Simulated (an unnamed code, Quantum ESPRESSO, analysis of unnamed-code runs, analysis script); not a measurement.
**Where V_N puts its levels in AlN (P6_3mc) (Quantum ESPRESSO)**

Aim: transition levels and formation energies of V_N in AlN (P6_3mc), from a cell of 72 host atoms with 1 N taken out.

Method: Quantum ESPRESSO plane-wave DFT, PBEsol, GBRV 1.5 PBEsol potentials, in Quantum ESPRESSO 7.5.

### Step 1. The starting structure

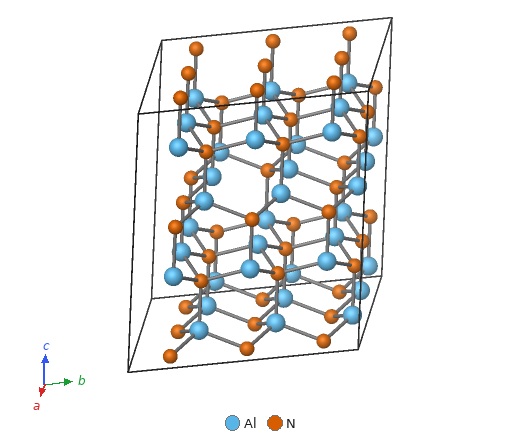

Start, viewed slightly off an axis; aluminium blue, nitrogen orange. Some periodic images of atoms are drawn too.

The cell holds 71 atoms: 36 Al and 35 N. Cell: a = 9.345 Å, b = 9.345 Å, c = 9.978 Å, α = 90.0°, β = 90.0°, γ = 120.0°. It derives from AlN (space group P6_3mc). Nearest the centre at fractional (0.556, 0.444, 0.440): Al57 at 1.89 Å, Al26 at 1.89 Å, Al34 at 1.89 Å, Al33 at 1.90 Å, N63 at 3.08 Å, N59 at 3.08 Å, N32 at 3.08 Å, N28 at 3.08 Å.

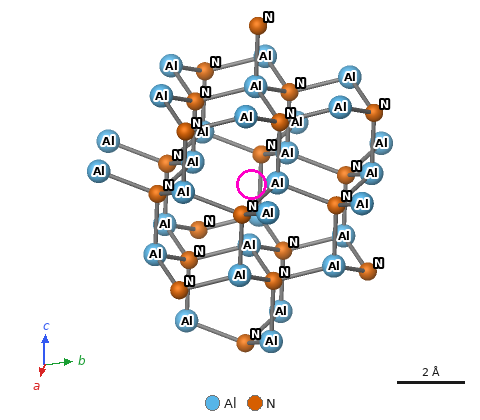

The atoms within 5 Å of the centre. A ring marks the centre wherever it is empty.

As a file:

```
CELL_PARAMETERS angstrom
9.34497 0.00000 0.00000
-4.67248 8.09298 0.00000
0.00000 0.00000 9.97783
ATOMIC_POSITIONS crystal
Al 0.22222 0.11111 0.24956
Al 0.11111 0.22222 0.49956
N 0.22222 0.11111 0.44044
N 0.11111 0.22222 0.19044
Al 0.22222 0.11111 0.74956
Al 0.11111 0.22222 0.99956
N 0.22222 0.11111 0.94044
N 0.11111 0.22222 0.69044
Al 0.22222 0.44444 0.24956
Al 0.11111 0.55556 0.49956
N 0.22222 0.44444 0.44044
N 0.11111 0.55556 0.19044
Al 0.22222 0.44444 0.74956
Al 0.11111 0.55556 0.99956
N 0.22222 0.44444 0.94044
N 0.11111 0.55556 0.69044
Al 0.22222 0.77778 0.24956
Al 0.11111 0.88889 0.49956
N 0.22222 0.77778 0.44044
N 0.11111 0.88889 0.19044
Al 0.22222 0.77778 0.74956
Al 0.11111 0.88889 0.99956
N 0.22222 0.77778 0.94044
N 0.11111 0.88889 0.69044
Al 0.55556 0.11111 0.24956
Al 0.44444 0.22222 0.49956
N 0.55556 0.11111 0.44044
N 0.44444 0.22222 0.19044
Al 0.55556 0.11111 0.74956
Al 0.44444 0.22222 0.99956
N 0.55556 0.11111 0.94044
N 0.44444 0.22222 0.69044
Al 0.55556 0.44444 0.24956
Al 0.44444 0.55556 0.49956
N 0.44444 0.55556 0.19044
Al 0.55556 0.44444 0.74956
Al 0.44444 0.55556 0.99956
N 0.55556 0.44444 0.94044
N 0.44444 0.55556 0.69044
Al 0.55556 0.77778 0.24956
Al 0.44444 0.88889 0.49956
N 0.55556 0.77778 0.44044
N 0.44444 0.88889 0.19044
Al 0.55556 0.77778 0.74956
Al 0.44444 0.88889 0.99956
N 0.55556 0.77778 0.94044
N 0.44444 0.88889 0.69044
Al 0.88889 0.11111 0.24956
Al 0.77778 0.22222 0.49956
N 0.88889 0.11111 0.44044
N 0.77778 0.22222 0.19044
Al 0.88889 0.11111 0.74956
Al 0.77778 0.22222 0.99956
N 0.88889 0.11111 0.94044
N 0.77778 0.22222 0.69044
Al 0.88889 0.44444 0.24956
Al 0.77778 0.55556 0.49956
N 0.88889 0.44444 0.44044
N 0.77778 0.55556 0.19044
Al 0.88889 0.44444 0.74956
Al 0.77778 0.55556 0.99956
N 0.88889 0.44444 0.94044
N 0.77778 0.55556 0.69044
Al 0.88889 0.77778 0.24956
Al 0.77778 0.88889 0.49956
N 0.88889 0.77778 0.44044
N 0.77778 0.88889 0.19044
Al 0.88889 0.77778 0.74956
Al 0.77778 0.88889 0.99956
N 0.88889 0.77778 0.94044
N 0.77778 0.88889 0.69044
```

The host's dielectric constants go in as inputs: (4.51, 4.51, 4.73) along x, y and z for the electrons alone, (8.19, 8.19, 9.69) along x, y and z with the ions, from a response run on this crystal (DFPT, PBEsol, ph.x of Quantum ESPRESSO) at that run's own cell.

The cell's shortest repeat is 9.3 Å.

### Step 2. Quantum ESPRESSO: the charge states

Each charge needs its own total energy at its own relaxed structure. Quantum ESPRESSO starts from the structures that the unnamed code relaxed in the same cell. A uniform background keeps charged cells neutral.

Method: Quantum ESPRESSO plane-wave DFT, PBEsol, GBRV 1.5 PBEsol potentials. One state in full; the table below says how the others differ.

Contents of pw.in:

```
&CONTROL
  calculation = 'relax'
  prefix = 'pwscf'
  outdir = './tmp'
  pseudo_dir = './pseudo'
  tprnfor = .true.
  disk_io = 'low'
  nstep = 70
  forc_conv_thr = 0.00078
  etot_conv_thr = 0.0001
/
&SYSTEM
  ibrav = 0
  nat = 71
  ntyp = 2
  ecutwfc = 40
  ecutrho = 324
  nbnd = 146
  occupations = 'smearing'
  smearing = 'fd'
  degauss = 0.00073499
  tot_charge = -1
  nosym = .true.
/
&ELECTRONS
  conv_thr = 7d-08
  electron_maxstep = 100
  mixing_beta = 0.5
/
&IONS
  ion_dynamics = 'bfgs'
/
ATOMIC_SPECIES
Al    26.9815 al_pbesol_v1.uspp.F.UPF
N     14.0070 n_pbesol_v1.2.uspp.F.UPF
CELL_PARAMETERS angstrom
   9.3449669604   -0.0000000009    0.0000000000
  -4.6724836302    8.0929788684    0.0000000000
   0.0000000000    0.0000000000    9.9778324024
ATOMIC_POSITIONS crystal
Al     0.2205845885    0.1078660860    0.2491620200
Al     0.1132867672    0.2239134726    0.4987803655
[... 8 atom lines left out ...]
N      0.2312085423    0.4484598160    0.4440289527
[... 14 atom lines left out ...]
Al     0.4457591490    0.2319216619    0.4809697746
N      0.5547625054    0.1101982664    0.4391352341
[... 4 atom lines left out ...]
N      0.4478253229    0.2291563974    0.6800338043
Al     0.5399256078    0.4210275791    0.2551457222
Al     0.4690203252    0.5625340075    0.5044831991
N      0.4456980908    0.5516623292    0.1914091806
Al     0.5598135013    0.4506222825    0.7444883945
[... 2 atom lines left out ...]
N      0.4428033145    0.5588684121    0.6962283347
[... 17 atom lines left out ...]
Al     0.7671564330    0.5674459399    0.5087418259
N      0.8825914215    0.4492491711    0.4440583005
N      0.7689865232    0.5497315468    0.1939908232
[... 11 atom lines left out ...]
N      0.7789375642    0.8901487186    0.6918673061
K_POINTS crystal
1
0.25 0.25 0.25 1.0
```

Contents of pp_potential.in:

```
&INPUTPP
  prefix = 'pwscf'
  outdir = './tmp'
  filplot = 'potential.dat'
  plot_num = 11
/
&PLOT
  nfile = 1
  filepp(1) = 'potential.dat'
  iflag = 3
  output_format = 6
  fileout = 'potential.cube'
/
```

Command:

```
$ OMP_NUM_THREADS=1 mpirun -n 4 pw.x -in pw.in > pw.out
$ OMP_NUM_THREADS=1 mpirun -n 4 pp.x -in pp_potential.in > pp_potential.out
```

Log:

```text
[shortened: banners, details of potentials and solvers, and blank lines are left out]
     bravais-lattice index     =            0
     lattice parameter (alat)  =      17.6594  a.u.
     unit-cell volume          =    5092.3586 (a.u.)^3
     number of atoms/cell      =           71
     number of atomic types    =            2
     number of electrons       =       284.00
     number of Kohn-Sham states=          146
     kinetic-energy cutoff     =      40.0000  Ry
     charge density cutoff     =     324.0000  Ry
     scf convergence threshold =      7.0E-08
     mixing beta               =       0.5000
     number of iterations used =            8  plain     mixing
     energy convergence thresh.=      1.0E-04
     force convergence thresh. =      7.8E-04
     Exchange-correlation= SLA  PW   PSX  PSC
                           (   1   4  10   8   0   0   0)
     nstep                     =           70
     crystal axes: (cart. coord. in units of alat)
               a(1) = (   1.000000  -0.000000   0.000000 )
               a(2) = (  -0.500000   0.866025   0.000000 )
               a(3) = (   0.000000   0.000000   1.067723 )
     PseudoPot. # 1 for Al read from file:
     al_pbesol_v1.uspp.F.UPF
     Pseudo is Ultrasoft + core correction, Zval =  3.0
[...]
PseudoPot. # 2 for N  read from file:
     n_pbesol_v1.2.uspp.F.UPF
     Pseudo is Ultrasoft + core correction, Zval =  5.0
     atomic species   valence    mass     pseudopotential
     Al                3.00    26.98150     Al( 1.00)
     N                 5.00    14.00700     N ( 1.00)
     No symmetry found
[...]
k = 0.2500 0.4330 0.2341 ( 21770 PWs)   bands (ev):
    -7.9819  -7.6809  -7.6087  -7.5089  -7.2484  -7.1340  -6.8220  -6.7865
[...]
the Fermi energy is    10.5657 ev
!    total energy              =    -949.75571812 Ry
     estimated scf accuracy    <       0.00000003 Ry
[...]
convergence has been achieved in  12 iterations
     Forces acting on atoms (cartesian axes, Ry/au):
     atom    1 type  1   force =     0.00009787   -0.00014380    0.00013624
[...]
Total force =     0.002973     Total SCF correction =     0.000342
[...]
number of scf cycles    =   1
     number of bfgs steps    =   0
     energy             new  =    -949.7557181233 Ry
     new trust radius        =       0.0012535360 bohr
[...]
ATOMIC_POSITIONS (crystal)
Al               0.2205854291        0.1078566830        0.2491692457
[...]
Self-consistent Calculation
[...]
k = 0.2500 0.4330 0.2341 ( 21770 PWs)   bands (ev):
    -7.9816  -7.6808  -7.6084  -7.5084  -7.2482  -7.1332  -6.8218  -6.7862
[...]
the Fermi energy is    10.5655 ev
!    total energy              =    -949.75572980 Ry
[...]
convergence has been achieved in   5 iterations
     Forces acting on atoms (cartesian axes, Ry/au):
     atom    1 type  1   force =    -0.00002777   -0.00009466   -0.00000857
[...]
Total force =     0.001230     Total SCF correction =     0.000044
[...]
bfgs converged in   3 scf cycles and   2 bfgs steps
[...]
End of BFGS Geometry Optimization
     Final energy             =    -949.7557297956 Ry
[...]
ATOMIC_POSITIONS (crystal)
Al               0.2205819924        0.1078447182        0.2491747809
[...]
JOB DONE.
```

Run time: 83 s. Hardware: 4 MPI ranks of Intel Xeon Platinum 8488C (Sapphire Rapids), shared host; peak memory 1.2 GiB.

The runs, on 4 MPI ranks of Intel Xeon Platinum 8488C (Sapphire Rapids), shared host:

```tsv
charge	moment held (μB)	k-points	occupations	outcome	force calls	largest force component (eV/Å)	time
−1	no spin	one point at (¼, ¼, ¼)	0.01 eV wide	converged	3	0.013	83 s
+1	no spin	one point at (¼, ¼, ¼)	fixed	converged	3	0.014	85 s
+3	no spin	one point at (¼, ¼, ¼)	fixed	converged	2	0.019	60 s
+2	1	one point at (¼, ¼, ¼)	fixed	converged	2	0.018	1.9 min
0	1	one point at (¼, ¼, ¼)	fixed	converged	4	0.012	3.3 min
```

### Step 3. Corrections and levels

A charged cell interacts with its periodic copies and the background. The energy of a point charge, screened by the host's static dielectric constant, removes the leading part. The potential at far atoms (Gaussian weight of 0.7 Å), less the host's and less the model's, gives a shift, which enters times the charge.

The host is the defect-free supercell at the same k-points; band edges come from the unit cell, dense mesh. Chemical potentials: Al (fcc) and N (N2 molecule), in the same program.

Quantum ESPRESSO, by state, in eV:

```tsv
charge	moment (μB)	energy over the host, electrons at the valence top	point-charge term	shift at far sites	its spread	correction
−1	0	282.776	0.261	-0.052	0.037	0.313
+1	0	276.125	0.261	-0.131	0.022	0.130
+3	0	274.569	2.348	-0.301	0.128	1.446
+2	1	275.474	1.044	-0.210	0.065	0.623
0	1	279.438	0.000	-0.089	0.017	0.000
```

Potentials at atomic sites for charge −1, some of the atoms:

```tsv
atom	distance from the model charge, at the starting site (Å)	potential less the host's (eV)	point-charge model (eV)
Al26	1.766	0.515	0.413
N59	3.005	0.143	0.082
N27	3.120	-0.013	0.051
N63	3.194	-0.140	0.052
Al64	3.618	-0.072	-0.006
Al25	3.678	-0.126	-0.012
N55	4.372	-0.174	-0.064
Al44	4.411	-0.168	-0.066
Al41	4.790	-0.091	-0.047
N12	5.348	-0.048	-0.085
N50	5.370	0.006	-0.062
Al6	5.684	-0.184	-0.111
N70	5.852	-0.178	-0.104
Al21	6.216	-0.195	-0.110
N54	7.345	-0.183	-0.130
```

Levels between the charges obtained, the lowest state of each, in eV from the valence top:

```tsv
level	corrected	uncorrected
(+3/+2)	0.083	0.905
(+2/+1)	0.157	0.650
(+1/0)	3.184	3.314
(0/−1)	3.651	3.338
```

Limit set by the element alone; other compounds of these elements are not counted. Chemical potentials from the elements' reference states: Al 0.00 eV, N -2.98 eV. Formation energy by charge state (Al-rich; gap 4.08 eV):

```tsv
charge	at valence top (eV)	at conduction bottom (eV)	correction included (eV)
+3	-0.27	11.96	1.45
+2	-0.19	7.96	0.62
+1	-0.03	4.04	0.13
0	3.15	3.15	0.00
−1	6.80	2.73	0.31
```

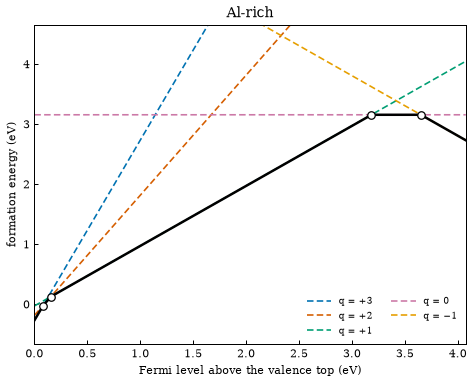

Formation energy against Fermi level; the thick line follows the lowest charge state and circles mark the transition levels.

Limit set by the element alone; other compounds of these elements are not counted. Chemical potentials from the elements' reference states: N 0.00 eV, Al -2.98 eV. Formation energies (N-rich), with the Fermi level at the valence top and at the conduction bottom (gap 4.08 eV):

```tsv
charge	at valence top (eV)	at conduction bottom (eV)	correction included (eV)
+3	2.71	14.94	1.45
+2	2.80	10.95	0.62
+1	2.95	7.03	0.13
0	6.14	6.14	0.00
−1	9.79	5.71	0.31
```

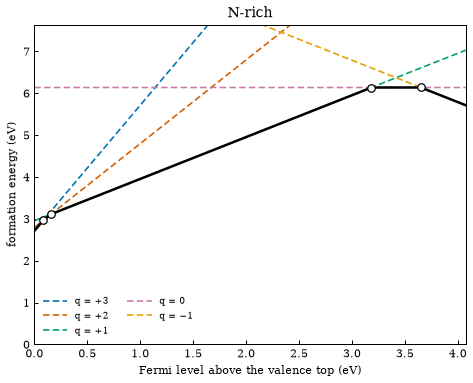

Formation energy against Fermi level; the thick line follows the lowest charge state and circles mark the transition levels.

### Step 4. Results

```json
{
  "gap of the host": "4.08 eV",
  "level (plus 1/0)": "3.18 eV above the valence top",
  "level (0/minus 1)": "3.65 eV above the valence top",
  "formation energy at charge plus 3, Fermi level at the valence top, the exchanged atoms from their elements": "2.71 eV",
  "formation energy at charge plus 2, Fermi level at the valence top, the exchanged atoms from their elements": "2.80 eV",
  "formation energy at charge plus 1, Fermi level at the valence top, the exchanged atoms from their elements": "2.95 eV",
  "formation energy at charge 0, Fermi level at the valence top, the exchanged atoms from their elements": "6.14 eV",
  "formation energy at charge minus 1, Fermi level at the valence top, the exchanged atoms from their elements": "9.79 eV"
}
```

What this shows: With Quantum ESPRESSO, V_N has (+1/0) at 3.18 and (0/−1) at 3.65 eV above the valence top and, in doubt (see the remarks), (+3/+2) at 0.08 and (+2/+1) at 0.16 eV, in a gap of 4.08 eV (charges −1 to +3 were run). The largest correction, 1.446 eV at charge +3, is 2.348 eV from the point charge and -0.902 eV from the shift. (+3/+2) lies within 0.15 eV of a band edge, inside the error of the method. At this k-point the host supercell misses the unit cell's energy on a dense mesh by 0.016 eV an atom, so the levels may move on a mesh. The largest move off an ideal site is 0.1 Å at charge +1 and 0.6 Å at +3; each charge was relaxed from one start, so a lower structure may have been missed. The potential shift scatters over the far sites; times the charge that is up to 0.38 eV, a measure of how far the corrections hold. Under Al-rich conditions the lowest formation energy of the charges run is negative for Fermi levels from 0.00 to 0.09 eV. The elemental reference is the N2 molecule, taken at 0 K, with no correction of the binding and no zero-point energy. Limits: one k-point off the zone centre stands for the whole zone; the host was not tested for a distortion of lower energy; PBEsol makes the gap too small and tends to spread out bound carriers.

[Logs are printed without paths, hosts, clocks, repeated set-up lines and the standing remarks that a program may print on its own settings, such as how far it seeks lower states.]

[Hosts, paths, dates, database ids (printed as entryN), source tags and the programs' standing remarks are cut or masked in the printed files.]

[Where a table of states has a column of steps, it counts the stored structures, which are thinned; the runs took as many ionic steps or more.]

[For some hosts the program warned that the k-mesh of the response run may be too coarse for force constants and the static dielectric constant; such warnings are not shown here.]
